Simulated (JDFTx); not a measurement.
**Band-structure run of YSb**

The run: band-structure run of YSb (Fm-3m, 2 atoms in the cell). Method and program: Kohn-Sham DFT of a periodic cell, LDA, PseudoDojo-SR-LDA-0.4.1-standard, no spin polarisation (JDFTx 1.7.0 (patched build)).

The structure derives from an entry of the Crystallography Open Database.

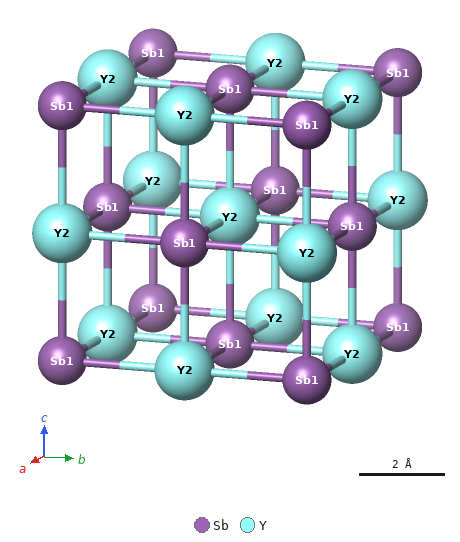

**Figure 1.** The structure (ball-and-stick view of the cell 4 times as large as that of the calculation, set on its symmetry axes, seen slightly off an axis; atoms are numbered from 1 in the order of the input). An atom can appear more than once, as a periodic image.

Input
```
include YSb.lattice
coords-type Lattice
include YSb.ionpos

ion-species pseudo/Sb.upf
ion-species pseudo/Y.upf
elec-cutoff 42 336
elec-ex-corr lda-PW
elec-smearing Fermi 0.0018374661
elec-n-bands 19
electronic-minimize nIterations 30 energyDiffThreshold 1e-06
davidson-band-ratio 1.3
forces-output-coords Cartesian
include path.kpoints
symmetries none
fix-electron-density run.$VAR

dump-name bands.$VAR
dump End Ecomponents EigStats BandEigs Kpoints Forces
```

File YSb.lattice
```
lattice \
    0.0000000000     5.8487023557     5.8487023557 \
    5.8487023557     0.0000000000     5.8487023557 \
    5.8487023557     5.8487023557     0.0000000000
```

File YSb.ionpos
```
ion Sb     0.0000000000     0.0000000000     0.0000000000 1
ion Y      0.5000000000     0.5000000000     0.5000000000 1
```

File path.kpoints
```
kpoint +0.0000000000 +0.0000000000 +0.0000000000 0.020000000000
kpoint +0.0714285714 +0.0000000000 +0.0714285714 0.020000000000
kpoint +0.1428571429 +0.0000000000 +0.1428571429 0.020000000000
kpoint +0.2142857143 +0.0000000000 +0.2142857143 0.020000000000
kpoint +0.2857142857 +0.0000000000 +0.2857142857 0.020000000000
kpoint +0.3571428571 +0.0000000000 +0.3571428571 0.020000000000
kpoint +0.4285714286 +0.0000000000 +0.4285714286 0.020000000000
kpoint +0.5000000000 +0.0000000000 +0.5000000000 0.020000000000
kpoint +0.5000000000 +0.0833333333 +0.5833333333 0.020000000000
kpoint +0.5000000000 +0.1666666667 +0.6666666667 0.020000000000
kpoint +0.5000000000 +0.2500000000 +0.7500000000 0.020000000000
kpoint +0.4375000000 +0.3125000000 +0.7500000000 0.020000000000
kpoint +0.3750000000 +0.3750000000 +0.7500000000 0.020000000000
kpoint +0.3281250000 +0.3281250000 +0.6562500000 0.020000000000
kpoint +0.2812500000 +0.2812500000 +0.5625000000 0.020000000000
kpoint +0.2343750000 +0.2343750000 +0.4687500000 0.020000000000
kpoint +0.1875000000 +0.1875000000 +0.3750000000 0.020000000000
kpoint +0.1406250000 +0.1406250000 +0.2812500000 0.020000000000
kpoint +0.0937500000 +0.0937500000 +0.1875000000 0.020000000000
kpoint +0.0468750000 +0.0468750000 +0.0937500000 0.020000000000
kpoint +0.0000000000 +0.0000000000 +0.0000000000 0.020000000000
kpoint +0.0833333333 +0.0833333333 +0.0833333333 0.020000000000
kpoint +0.1666666667 +0.1666666667 +0.1666666667 0.020000000000
kpoint +0.2500000000 +0.2500000000 +0.2500000000 0.020000000000
kpoint +0.3333333333 +0.3333333333 +0.3333333333 0.020000000000
kpoint +0.4166666667 +0.4166666667 +0.4166666667 0.020000000000
kpoint +0.5000000000 +0.5000000000 +0.5000000000 0.020000000000
kpoint +0.5250000000 +0.4500000000 +0.5250000000 0.020000000000
kpoint +0.5500000000 +0.4000000000 +0.5500000000 0.020000000000
kpoint +0.5750000000 +0.3500000000 +0.5750000000 0.020000000000
kpoint +0.6000000000 +0.3000000000 +0.6000000000 0.020000000000
kpoint +0.6250000000 +0.2500000000 +0.6250000000 0.020000000000
kpoint +0.5625000000 +0.2500000000 +0.6875000000 0.020000000000
kpoint +0.5000000000 +0.2500000000 +0.7500000000 0.020000000000
kpoint +0.5000000000 +0.2916666667 +0.7083333333 0.020000000000
kpoint +0.5000000000 +0.3333333333 +0.6666666667 0.020000000000
kpoint +0.5000000000 +0.3750000000 +0.6250000000 0.020000000000
kpoint +0.5000000000 +0.4166666667 +0.5833333333 0.020000000000
kpoint +0.5000000000 +0.4583333333 +0.5416666667 0.020000000000
kpoint +0.5000000000 +0.5000000000 +0.5000000000 0.020000000000
kpoint +0.4791666667 +0.4791666667 +0.5416666667 0.020000000000
kpoint +0.4583333333 +0.4583333333 +0.5833333333 0.020000000000
kpoint +0.4375000000 +0.4375000000 +0.6250000000 0.020000000000
kpoint +0.4166666667 +0.4166666667 +0.6666666667 0.020000000000
kpoint +0.3958333333 +0.3958333333 +0.7083333333 0.020000000000
kpoint +0.3750000000 +0.3750000000 +0.7500000000 0.020000000000
kpoint +0.6250000000 +0.2500000000 +0.6250000000 0.020000000000
kpoint +0.5833333333 +0.1666666667 +0.5833333333 0.020000000000
kpoint +0.5416666667 +0.0833333333 +0.5416666667 0.020000000000
kpoint +0.5000000000 +0.0000000000 +0.5000000000 0.020000000000
```

Launch command:
```bash
jdftx -c 1 -i bands.in -o bands.out
```

What the program printed
```
*************** JDFTx 1.7.0 (patched build) ***************

Input parsed successfully to the following command list (including defaults):
[... the input with its defaults ...]

---------- Initializing the Grid ----------
R =
[            0       5.8487       5.8487  ]
[       5.8487            0       5.8487  ]
[       5.8487       5.8487            0  ]
unit cell volume = 400.137
G =
[  -0.537144   0.537144   0.537144  ]
[   0.537144  -0.537144   0.537144  ]
[   0.537144   0.537144  -0.537144  ]
Minimum fftbox size, Smin = [  72  72  72  ]
Chosen fftbox size, S = [  72  72  72  ]

---------- Initializing tighter grid for wavefunction operations ----------
R =
[            0       5.8487       5.8487  ]
[       5.8487            0       5.8487  ]
[       5.8487       5.8487            0  ]
unit cell volume = 400.137
G =
[  -0.537144   0.537144   0.537144  ]
[   0.537144  -0.537144   0.537144  ]
[   0.537144   0.537144  -0.537144  ]
Minimum fftbox size, Smin = [  52  52  52  ]
Chosen fftbox size, S = [  54  54  54  ]

---------- Exchange Correlation functional ----------
Initalized Slater LDA exchange.
Initalized Perdew-Wang LDA correlation.

---------- Setting up pseudopotentials ----------
Width of ionic core gaussian charges (only for fluid interactions / plotting) set to 0

Reading pseudopotential file 'pseudo/Sb.upf':
  'Sb' pseudopotential, 'SLA  PW   NOGX NOGC' functional
  Generated using ONCVPSP code by D. R. Hamann
  15 valence electrons, 3 orbitals, 6 projectors, 1001 radial grid points, with lMax = 2
    4D    l: 2   occupation: 10.0   eigenvalue: -1.233245
    5S    l: 0   occupation:  2.0   eigenvalue: -0.480876
    5P    l: 1   occupation:  3.0   eigenvalue: -0.183477
  Core radius for overlap checks: 2.05 bohrs.

Reading pseudopotential file 'pseudo/Y.upf':
  'Y' pseudopotential, 'SLA  PW   NOGX NOGC' functional
  Generated using ONCVPSP code by D. R. Hamann
  11 valence electrons, 4 orbitals, 6 projectors, 1001 radial grid points, with lMax = 2
    4S    l: 0   occupation:  2.0   eigenvalue: -1.763886
    4P    l: 1   occupation:  6.0   eigenvalue: -1.027036
    4D    l: 2   occupation:  1.0   eigenvalue: -0.097162
    5S    l: 0   occupation:  2.0   eigenvalue: -0.155421
  Core radius for overlap checks: 1.53 bohrs.

Initialized 2 species with 2 total atoms.

Folded 50 k-points by 1x1x1 to 50 k-points.

---------- Setting up k-points, bands, fillings ----------
No reducable k-points.
Computing the number of bands and number of electrons
Calculating initial fillings.
nElectrons:  26.000000   nBands: 19   nStates: 50

----- Setting up reduced wavefunction bases (one per k-point) -----
average nbasis = 5196.180 , ideal nbasis = 5202.074

---------- Setting up ewald sum ----------
Optimum gaussian width for ewald sums = 2.656379 bohr.
Real space sum over 1331 unit cells with max indices [  5  5  5  ]
Reciprocal space sum over 2197 terms with max indices [  6  6  6  ]

---------- Allocating electronic variables ----------
Reading n from file 'run.n' ... done
Initializing wave functions:  linear combination of atomic orbitals

----------- Band structure minimization -------------
Minimization will be done independently for each quantum number.

---- Minimization of quantum number:     0  [ +0.0000000 +0.0000000 +0.0000000 ]  0.040000000 ----
BandDavidson: Iter:   0  Eband: -0.079022433310835
BandDavidson: Iter:   1  Eband: -0.082920987773664  dEband: -3.898554e-03
BandDavidson: Iter:   2  Eband: -0.083452934496189  dEband: -5.319467e-04
BandDavidson: Iter:   3  Eband: -0.083540938996673  dEband: -8.800450e-05
[... 630 lines of inner loops ...]
BandDavidson: Iter:   8  Eband: -0.082493283340514  dEband: -1.442058e-06
BandDavidson: Iter:   9  Eband: -0.082494070504578  dEband: -7.871641e-07
BandDavidson: Converged (dEband<1.000000e-06)
	FillingsUpdate:  mu: +0.382479774  nElectrons: 26.000000
WARNING: these k-points are no uniform mesh, so that mu and the fillings of partly filled bands are only those of these points: take mu from the calculation that made the density or potential.

Dumping 'bands.eigStats' ...
	eMin: -1.202180 at state 20 ( [ +0.000000 +0.000000 +0.000000 ] spin 0 )
	HOMO: +0.382329 at state 3 ( [ +0.214286 +0.000000 +0.214286 ] spin 0 )
	mu  : +0.382480
	LUMO: +0.382520 at state 8 ( [ +0.500000 +0.083333 -0.416667 ] spin 0 )
	eMax: +0.650521 at state 33 ( [ +0.500000 +0.250000 -0.250000 ] spin 0 )
	HOMO-LUMO gap: +0.000191
	Optical gap  : +0.023745 at state 1 ( [ +0.071429 +0.000000 +0.071429 ] spin 0 )
Done!
```

Summary

| quantity | value |
| --- | --- |
| outcome | converged |
| space group (tolerance 0.01 Å) | Fm-3m (225) |
| electrons treated | 26 |
| gap on the band path | 0.00 eV |
| hardware | 1 thread of Intel Xeon @ 2.50GHz (Skylake/Cascade Lake), 32 GiB of memory available, shared host |
| wall time | 65 s |
| peak memory | 0.15 GiB |
